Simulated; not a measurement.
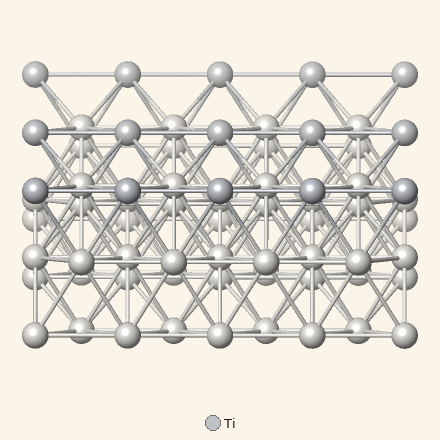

The system is CO on a Ti(100) slab cut from the P6_3/mmc phase, its upper half relaxed before the scan (12 atoms of substrate and one adsorbate in a 2 × 1 cell); the picture shows it without the atoms that are moved over the map. CO (O end down) is moved over the surface cell at a fixed height above a rigid substrate; the origin of the map has the adsorbate above Ti11; the height is held at 4.00 Å. Places are given modulo a cell vector. The map is drawn in real space over the plane of the surface. Grid: 4 × 4 points; 9 points were computed and 7 follow by symmetry. Places are given in fractions of the 1 × 1 surface cell. Energies are in meV, from the lowest grid point. At a fixed height the lowest place need not be the adsorption site. The runs have no spin polarisation; a magnetic state may lie lower. Method: DFT PBE+D3(BJ), scalar-relativistic, plane waves, PAW. Settings: cutoff 420 eV, k-mesh 5×6×1, gaussian smearing 0.1 eV, no spin polarisation.

Range: position of O13 along the first surface vector from 0.00 to 0.75; position of O13 along the second surface vector from 0.00 to 0.75.

What will the energy surface look like?

Answer. The lowest grid point is at the top site over a surface Ti atom, (0/4, 0/4) of the cell vectors. The highest grid point, a fourfold hollow over a second-layer Ti atom, (2/4, 2/4) of the cell vectors, lies 17.2 meV above the lowest.

| second ↓, first → | 0/4 | 1/4 | 2/4 | 3/4 |
| --- | --- | --- | --- | --- |
| 3/4 | 8.6 | 9.7 | 10.7 | 9.7 |
| 2/4 | 16.5 | 16.9 | 17.2 | 16.9 |
| 1/4 | 8.6 | 9.7 | 10.7 | 9.7 |
| 0/4 | 0.0 | 1.9 | 3.7 | 1.9 |

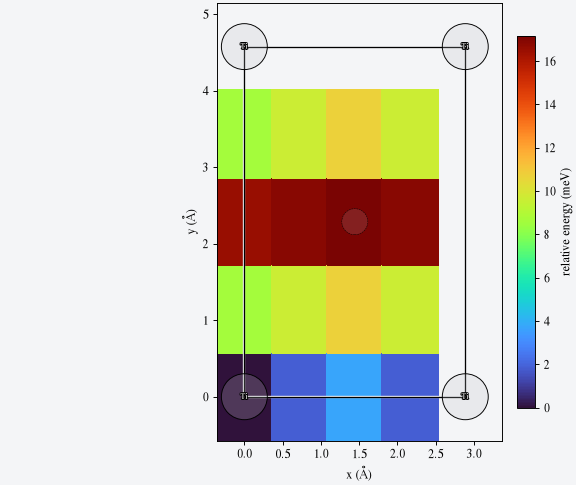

The picture shows one coloured cell a grid point, labelled circles for the atoms of the top layer and small ones for the second layer, the outline of one cell of the plane.

Time for the 9 points that were run: 6.1 min on 4 threads of AMD EPYC 7R13 Processor (Zen 3), on a shared host.

PAW datasets: the set soft_1.
